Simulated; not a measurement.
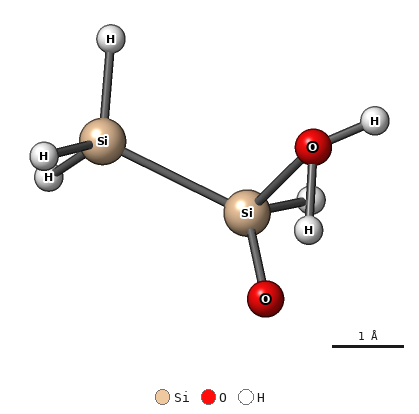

Fig. 1: The structure as given in the input (ball-and-stick view, seen at a tilt). Bond lengths as drawn: H–O 0.96 to 1.21 Å, H–Si 1.47 Å, O–Si 1.57 to 1.91 Å and Si–Si 2.29 Å.

## Geometry relaxation of Si₂H₆O₂

The run: geometry relaxation of Si₂H₆O₂. Method and program: RKS PBE0-D4/def2-SVP.

The input holds or restrains some coordinates. Figures and captions count atoms from 1; the log counts them from 0 in places.

The program's output:
```
Functional definition: PBE0
  name "PBE0"
  cite "Adamo & Barone, J. Chem. Phys. 110, 6158 (1999) doi:10.1063/1.478522"
  cite "Perdew, Burke & Ernzerhof, Phys. Rev. Lett. 77, 3865 (1996) doi:10.1103/PhysRevLett.77.3865"
  parent pbe
  parameter a = 0.25
  parameter kappa = 0.804
  parameter beta = 0.06672455060314922
  exchange = (1 - a)*pbe_x(kappa = kappa, mu = beta*pi^2/3) + a*exact_x
  correlation = pbe_c(beta = beta)
958 factors; integrals over basis functions are off by at most 4.2e-4 eV
mean field evaluation 1: about -19920.5889 eV, gradient 6.2e1 eV
mean field evaluation 2: about -19894.9830 eV, gradient 1.3e2 eV
mean field evaluation 4: about -19927.3524 eV, gradient 1.1e1 eV
mean field evaluation 8: about -19927.5509 eV, gradient 4.1e-2 eV
mean field -19927.55090471 eV, -732.3239883690 hartree, gradient 2.5e-5 eV, S^2 0.000000; 0 other end points of the search recorded, 0 dependent functions left out
the calculation of the forces begins
reference -19927.55093152 eV, -732.3239893543 hartree; 25, 25 occupied and 69, 69 virtual orbitals, 958 factors
relax step   1: F+E_penalty+E_count = -19927.71642538 eV  Δ(F+E_penalty+E_count) = +0.000e0 eV  max|allowed force component| = 1.526e0 eV/Å  Δτ_max = 0.0000 Å  (24 SCF iters, accepted)
  distance O 1 - H 3 held at 1.207372 Å   reaction = -1.9134e-1 eV/Å
  distance Si 0 - O 1 held at 1.910334 Å   reaction = +1.0341e0 eV/Å
  distance O 2 - H 3 held at 1.338719 Å   reaction = +4.3448e-1 eV/Å
these checks for a lower state are left out or cut short: starts, cluster_reference, orbital_swaps, neighbouring_geometries, increment
958 factors; integrals over basis functions are off by at most 4.5e-4 eV
mean field evaluation 16: about -19927.6205 eV, gradient 4.6e0 eV
mean field -19927.67291349 eV, -732.3284721091 hartree, gradient 4.5e-5 eV, S^2 0.000000; 0 other end points of the search recorded, 0 dependent functions left out
the calculation of the forces begins
reference -19927.67294052 eV, -732.3284731024 hartree; 25, 25 occupied and 69, 69 virtual orbitals, 958 factors
relax step   2: F+E_penalty+E_count = -19927.83686156 eV  Δ(F+E_penalty+E_count) = -1.204e-1 eV  max|allowed force component| = 7.668e-1 eV/Å  Δτ_max = 0.1054 Å  (25 SCF iters, accepted)
  distance O 1 - H 3 held at 1.207372 Å   reaction = -3.0653e-1 eV/Å
  distance Si 0 - O 1 held at 1.910334 Å   reaction = +7.1389e-1 eV/Å
  distance O 2 - H 3 held at 1.338719 Å   reaction = +6.9208e-1 eV/Å
these checks for a lower state are left out or cut short: starts, cluster_reference, orbital_swaps, neighbouring_geometries, increment
958 factors; integrals over basis functions are off by at most 4.7e-4 eV
mean field -19927.69109573 eV, -732.3291402939 hartree, gradient 1.5e-5 eV, S^2 0.000000; 0 other end points of the search recorded, 0 dependent functions left out
the calculation of the forces begins
reference -19927.69112278 eV, -732.3291412878 hartree; 25, 25 occupied and 69, 69 virtual orbitals, 958 factors
relax step   3: F+E_penalty+E_count = -19927.85489640 eV  Δ(F+E_penalty+E_count) = -1.803e-2 eV  max|allowed force component| = 2.729e-1 eV/Å  Δτ_max = 0.0444 Å  (24 SCF iters, accepted)
  distance O 1 - H 3 held at 1.207372 Å   reaction = -3.5096e-1 eV/Å
  distance Si 0 - O 1 held at 1.910334 Å   reaction = +8.1960e-1 eV/Å
  distance O 2 - H 3 held at 1.338719 Å   reaction = +7.5482e-1 eV/Å
these checks for a lower state are left out or cut short: starts, cluster_reference, orbital_swaps, neighbouring_geometries, increment
958 factors; integrals over basis functions are off by at most 4.6e-4 eV
mean field -19927.69401618 eV, -732.3292476186 hartree, gradient 1.3e-5 eV, S^2 0.000000; 0 other end points of the search recorded, 0 dependent functions left out
the calculation of the forces begins
reference -19927.69404318 eV, -732.3292486108 hartree; 25, 25 occupied and 69, 69 virtual orbitals, 958 factors
relax step   4: F+E_penalty+E_count = -19927.85759454 eV  Δ(F+E_penalty+E_count) = -2.698e-3 eV  max|allowed force component| = 6.980e-2 eV/Å  Δτ_max = 0.0189 Å  (24 SCF iters, accepted)
  distance O 1 - H 3 held at 1.207372 Å   reaction = -3.7905e-1 eV/Å
  distance Si 0 - O 1 held at 1.910334 Å   reaction = +8.5556e-1 eV/Å
  distance O 2 - H 3 held at 1.338719 Å   reaction = +7.9903e-1 eV/Å
these checks for a lower state are left out or cut short: starts, cluster_reference, orbital_swaps, neighbouring_geometries, increment
958 factors; integrals over basis functions are off by at most 4.7e-4 eV
mean field evaluation 32: about -19927.6977 eV, gradient 1.1e-3 eV
mean field -19927.69520446 eV, -732.3292912868 hartree, gradient 2.3e-5 eV, S^2 0.000000; 0 other end points of the search recorded, 0 dependent functions left out
the calculation of the forces begins
reference -19927.69523143 eV, -732.3292922779 hartree; 25, 25 occupied and 69, 69 virtual orbitals, 958 factors
relax step   5: F+E_penalty+E_count = -19927.85882632 eV  Δ(F+E_penalty+E_count) = -1.232e-3 eV  max|allowed force component| = 6.543e-2 eV/Å  Δτ_max = 0.0106 Å  (24 SCF iters, accepted)
  distance O 1 - H 3 held at 1.207372 Å   reaction = -3.6857e-1 eV/Å
  distance Si 0 - O 1 held at 1.910334 Å   reaction = +8.6344e-1 eV/Å
  distance O 2 - H 3 held at 1.338719 Å   reaction = +8.0490e-1 eV/Å
these checks for a lower state are left out or cut short: starts, cluster_reference, orbital_swaps, neighbouring_geometries, increment
958 factors; integrals over basis functions are off by at most 4.8e-4 eV
mean field -19927.69624494 eV, -732.3293295239 hartree, gradient 1.3e-5 eV, S^2 0.000000; 0 other end points of the search recorded, 0 dependent functions left out
the calculation of the forces begins
reference -19927.69627183 eV, -732.3293305122 hartree; 25, 25 occupied and 69, 69 virtual orbitals, 958 factors
relax step   6: F+E_penalty+E_count = -19927.85999889 eV  Δ(F+E_penalty+E_count) = -1.173e-3 eV  max|allowed force component| = 6.758e-2 eV/Å  Δτ_max = 0.0432 Å  (24 SCF iters, accepted)
  distance O 1 - H 3 held at 1.207372 Å   reaction = -3.4810e-1 eV/Å
  distance Si 0 - O 1 held at 1.910334 Å   reaction = +7.9333e-1 eV/Å
  distance O 2 - H 3 held at 1.338719 Å   reaction = +7.8924e-1 eV/Å
these checks for a lower state are left out or cut short: starts, cluster_reference, orbital_swaps, neighbouring_geometries, increment
958 factors; integrals over basis functions are off by at most 4.9e-4 eV
mean field -19927.69785187 eV, -732.3293885774 hartree, gradient 1.2e-5 eV, S^2 0.000000; 0 other end points of the search recorded, 0 dependent functions left out
the calculation of the forces begins
reference -19927.69787869 eV, -732.3293895630 hartree; 25, 25 occupied and 69, 69 virtual orbitals, 958 factors
relax step   7: F+E_penalty+E_count = -19927.86155903 eV  Δ(F+E_penalty+E_count) = -1.560e-3 eV  max|allowed force component| = 3.781e-2 eV/Å  Δτ_max = 0.0332 Å  (24 SCF iters, accepted)
  distance O 1 - H 3 held at 1.207372 Å   reaction = -3.6208e-1 eV/Å
  distance Si 0 - O 1 held at 1.910334 Å   reaction = +8.0961e-1 eV/Å
  distance O 2 - H 3 held at 1.338719 Å   reaction = +7.8527e-1 eV/Å
```

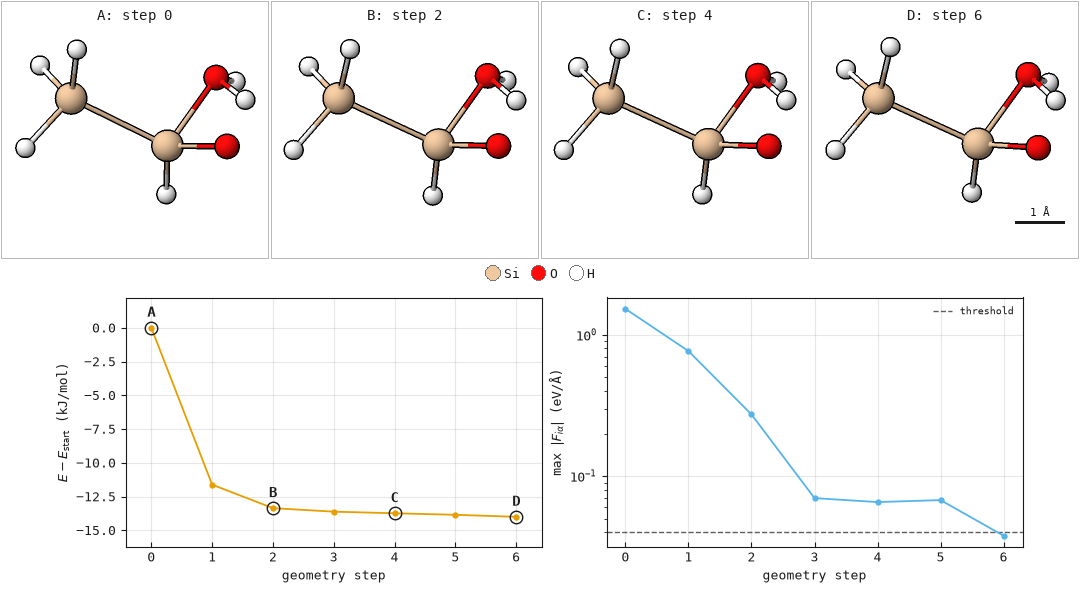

Fig. 2: Frames of the restrained relaxation (ball-and-stick view, seen at a tilt) above the curves, on which the letters mark them (the first geometry is step 0 here and step 1 in the log).

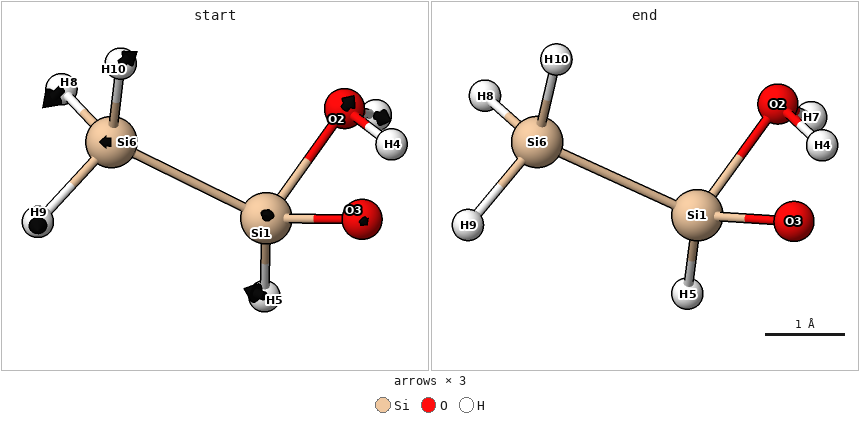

Fig. 3: Before (left) and after (right) the restrained relaxation, at one scale (ball-and-stick view, seen at a tilt). The black arrows give the displacements, magnified 3 times. After 6 geometry steps the energy has fallen by 14.0 kJ/mol. Largest force component left free by the constraints: 1.5 eV/Å at the start, 0.038 eV/Å at the end. The atom that moves furthest after the best rigid fit is H8 (0.13 Å). By element the largest moves are H 0.13 Å, O 0.08 Å, Si 0.06 Å. Distances before and after: Si1–Si6 2.290 → 2.343 Å, Si1–O3 1.566 → 1.607 Å, Si1–H5 1.468 → 1.498 Å, Si6–H10 1.466 → 1.492 Å. Among the angles that change: Si1–O2–H7 122.8° → 117.0°, Si1–Si6–H10 114.3° → 109.0°, H5–Si1–Si6 117.8° → 113.2°. (Atoms are counted from 1 in the order of the input.)

```
958 factors; integrals over basis functions are off by at most 4.9e-4 eV
mean field -19927.69785187 eV, -732.3293885774 hartree, gradient 1.2e-5 eV, S^2 0.000000; 1 other end points of the search recorded, 0 dependent functions left out
the calculation of the forces begins
reference -19927.69787869 eV, -732.3293895630 hartree; 25, 25 occupied and 69, 69 virtual orbitals, 958 factors
Total energy: -19927.86158585 eV, -732.3354056903 hartree
Atom 0 at    -0.644690     0.020397    -0.490758 Å, force     0.600292     0.433966    -0.357479 eV/Å
Atom 1 at     0.727239     1.089377    -1.280991 Å, force    -0.505761    -0.156302     0.511541 eV/Å
Atom 2 at    -0.453799    -0.843562    -1.832328 Å, force     0.486018     0.607846    -0.066251 eV/Å
Atom 3 at     0.402587     0.172295    -1.996049 Å, force    -0.586178    -0.889292    -0.120782 eV/Å
Atom 4 at    -1.817457     0.942011    -0.350955 Å, force    -0.006836     0.012383    -0.002016 eV/Å
Atom 5 at     0.198660    -0.719189     1.566388 Å, force    -0.011701     0.008857    -0.001897 eV/Å
Atom 6 at     0.464649     1.953833    -1.627873 Å, force     0.012853    -0.003710     0.029218 eV/Å
Atom 7 at     0.535501     0.463969     2.418235 Å, force    -0.005335    -0.009720     0.000641 eV/Å
Atom 8 at    -0.834050    -1.540053     2.270722 Å, force     0.009614    -0.004425    -0.001355 eV/Å
Atom 9 at     1.421261    -1.538878     1.323707 Å, force     0.007034     0.000397     0.008380 eV/Å
Dipole moment:    -0.019478     0.604553     0.247975 e Å
```

Trajectory as extended XYZ (Å, eV, eV/Å), 7 frames, from step=1 to step=7:
```
10
Properties=species:S:1:pos:R:3:forces:R:3 step=1 energy=-19927.71642
Si   -0.6787   -0.0248   -0.4864    0.6785   1.5392   0.0167
O     0.6609    1.1091   -1.2408   -0.0241  -0.6574   0.5342
O    -0.4310   -0.8322   -1.8048    0.6935  -0.7434  -1.5843
H     0.4115    0.1923   -1.9858   -0.6873  -0.5858   0.1957
H    -1.8324    0.8829   -0.4517   -0.5300   0.2308   0.3336
Si    0.2021   -0.7113    1.5127    0.0287  -0.1234   0.4945
H     0.4752    1.9959   -1.5531   -0.1690   0.3823  -0.1189
H     0.6327    0.4256    2.3383    0.0471   0.5225   0.2062
H    -0.8086   -1.4469    2.2850   -0.4320  -0.2514   0.2447
H     1.3682   -1.5904    1.3867    0.3946  -0.3133  -0.3225
10
Properties=species:S:1:pos:R:3:forces:R:3 step=2 energy=-19927.83686
Si   -0.6312   -0.0082   -0.5013    0.2554   0.9239   0.3739
O     0.7094    1.1084   -1.2793   -0.4468  -0.3389   0.5764
O    -0.4149   -0.8468   -1.8277    0.6312   0.1402  -0.8621
H     0.3979    0.2008   -2.0121   -0.5237  -0.8537  -0.0785
H    -1.8553    0.8409   -0.3577    0.0001   0.1126  -0.0330
Si    0.1824   -0.7179    1.5712    0.1892  -0.0490  -0.1571
H     0.5082    2.0054   -1.5742   -0.0832   0.0564  -0.0204
H     0.5876    0.4830    2.3579    0.0381   0.0298   0.0722
H    -0.8469   -1.4761    2.3370   -0.0668  -0.0405   0.0114
H     1.3627   -1.5894    1.2862    0.0064   0.0191   0.1172
10
Properties=species:S:1:pos:R:3:forces:R:3 step=3 energy=-19927.85490
Si   -0.6556   -0.0035   -0.5033    0.5736   0.6505  -0.0854
O     0.6995    1.1040   -1.2691   -0.4685  -0.2389   0.5504
O    -0.4155   -0.8542   -1.8353    0.4936   0.4759  -0.3682
H     0.3993    0.1945   -2.0042   -0.5491  -0.8936  -0.0867
H    -1.8665    0.8753   -0.3834    0.0431  -0.0087   0.0175
Si    0.1999   -0.7195    1.5619    0.0056  -0.0011  -0.0454
H     0.4962    2.0002   -1.5690   -0.0565  -0.0030  -0.0129
H     0.6029    0.4754    2.3666   -0.0088  -0.0062   0.0131
H    -0.8473   -1.4763    2.3138    0.0040  -0.0110   0.0103
H     1.3871   -1.5957    1.3222   -0.0371   0.0361   0.0074
10
Properties=species:S:1:pos:R:3:forces:R:3 step=4 energy=-19927.85760
Si   -0.6493   -0.0031   -0.5023    0.5891   0.5477  -0.3641
O     0.6999    1.1062   -1.2758   -0.4421  -0.2337   0.5982
O    -0.4189   -0.8520   -1.8465    0.4995   0.6192  -0.0810
H     0.4058    0.1905   -2.0057   -0.6126  -0.8865  -0.1317
H    -1.8525    0.8830   -0.3732    0.0188  -0.0100   0.0085
Si    0.1979   -0.7201    1.5640    0.0070  -0.0104  -0.0033
H     0.4819    1.9983   -1.5795   -0.0472  -0.0337  -0.0118
H     0.5971    0.4715    2.3764   -0.0140  -0.0038  -0.0052
H    -0.8479   -1.4815    2.3153    0.0056  -0.0002  -0.0135
H     1.3859   -1.5925    1.3274   -0.0040   0.0114   0.0039
10
Properties=species:S:1:pos:R:3:forces:R:3 step=5 energy=-19927.85883
Si   -0.6479    0.0009   -0.5009    0.6201   0.4905  -0.3747
O     0.7054    1.1036   -1.2767   -0.4543  -0.2601   0.6021
O    -0.4225   -0.8508   -1.8448    0.4826   0.6341  -0.0741
H     0.4043    0.1897   -2.0060   -0.6013  -0.9006  -0.1208
H    -1.8467    0.8901   -0.3682    0.0022   0.0094   0.0028
Si    0.1982   -0.7203    1.5636    0.0003  -0.0034  -0.0030
H     0.4770    1.9904   -1.5847   -0.0448   0.0284  -0.0264
H     0.5886    0.4707    2.3804   -0.0098   0.0023   0.0018
H    -0.8469   -1.4879    2.3083    0.0007  -0.0053  -0.0080
H     1.3904   -1.5862    1.3288    0.0044   0.0047   0.0004
10
Properties=species:S:1:pos:R:3:forces:R:3 step=6 energy=-19927.86000
Si   -0.6518    0.0144   -0.4927    0.5726   0.4886  -0.3776
O     0.7152    1.0972   -1.2724   -0.4721  -0.1514   0.4732
O    -0.4386   -0.8470   -1.8321    0.4784   0.6066  -0.0800
H     0.4059    0.1792   -1.9930   -0.5774  -0.8925  -0.1008
H    -1.8395    0.9205   -0.3632    0.0163  -0.0048   0.0052
Si    0.1956   -0.7198    1.5641   -0.0048   0.0188   0.0198
H     0.4821    1.9696   -1.6222   -0.0222  -0.0494   0.0676
H     0.5587    0.4639    2.4035   -0.0081   0.0031   0.0038
H    -0.8335   -1.5235    2.2919   -0.0066  -0.0075  -0.0090
H     1.4057   -1.5543    1.3161    0.0239  -0.0115  -0.0022
10
Properties=species:S:1:pos:R:3:forces:R:3 step=7 energy=-19927.86156
Si   -0.6447    0.0204   -0.4908    0.6003   0.4340  -0.3575
O     0.7272    1.0894   -1.2810   -0.5058  -0.1563   0.5115
O    -0.4538   -0.8436   -1.8323    0.4860   0.6078  -0.0663
H     0.4026    0.1723   -1.9960   -0.5862  -0.8893  -0.1208
H    -1.8175    0.9420   -0.3510   -0.0068   0.0124  -0.0020
Si    0.1987   -0.7192    1.5664   -0.0117   0.0089  -0.0019
H     0.4646    1.9538   -1.6279    0.0129  -0.0037   0.0292
H     0.5355    0.4640    2.4182   -0.0053  -0.0097   0.0006
H    -0.8340   -1.5401    2.2707    0.0096  -0.0044  -0.0014
H     1.4213   -1.5389    1.3237    0.0070   0.0004   0.0084
```

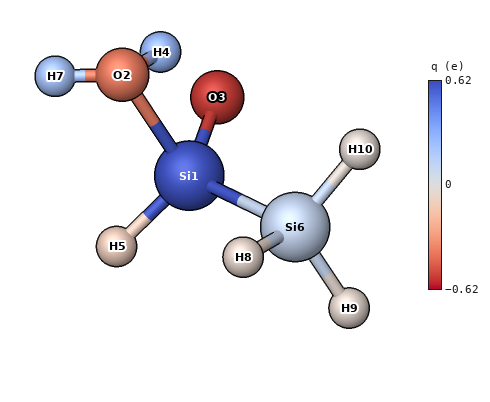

Fig. 4: Mulliken charges, as the colour of each atom (ball-and-stick view, seen at a tilt; atoms are numbered from 1 in the order of the input). By element: Si +0.10 to +0.59, O −0.54 to −0.39 and H −0.10 to +0.26 e.

The run was set up as follows.

Input:
```yaml
crystal:
  periodic: [false, false, false]
  atoms:
    - {symbol: Si, position_ang: [-0.678700, -0.024800, -0.486400]}
    - {symbol: O, position_ang: [0.660900, 1.109100, -1.240800]}
    - {symbol: O, position_ang: [-0.431000, -0.832200, -1.804800]}
    - {symbol: H, position_ang: [0.411500, 0.192300, -1.985800]}
    - {symbol: H, position_ang: [-1.832400, 0.882900, -0.451700]}
    - {symbol: Si, position_ang: [0.202100, -0.711300, 1.512700]}
    - {symbol: H, position_ang: [0.475200, 1.995900, -1.553100]}
    - {symbol: H, position_ang: [0.632700, 0.425600, 2.338300]}
    - {symbol: H, position_ang: [-0.808600, -1.446900, 2.285000]}
    - {symbol: H, position_ang: [1.368200, -1.590400, 1.386700]}
basis:
  gaussian: {orbitals: def2-SVP}
hamiltonian: {xc: pbe0, dispersion: d4}
relax: {f_tol: 0.04, max_steps: 150, escape_saddle: false, constraints: [{distance: [1, 3]}, {distance: [0, 1]}, {distance: [2, 3]}]}
```

Run as:
```bash
dft run in.yaml --threads 4 --pin off --events-out ev --progress --plain --max-ram 9574MiB
```

Summary:

- outcome: converged under the restraints of the input
- total energy: −19927.8616 eV
- mean-field energy: −19927.6979 eV
- dispersion energy: −0.1637 eV
- SCF solution under orbital rotations: stable
- largest force (length of the vector) at the end, held atoms and coordinates included: 1.072 eV/Å
- dipole moment: 3.14 D
- hardware: 4 threads of Intel Xeon, 15 GiB of memory available, shared host
- wall time: 4.7 s (CPU time 15 s)
- peak memory: 0.21 GiB
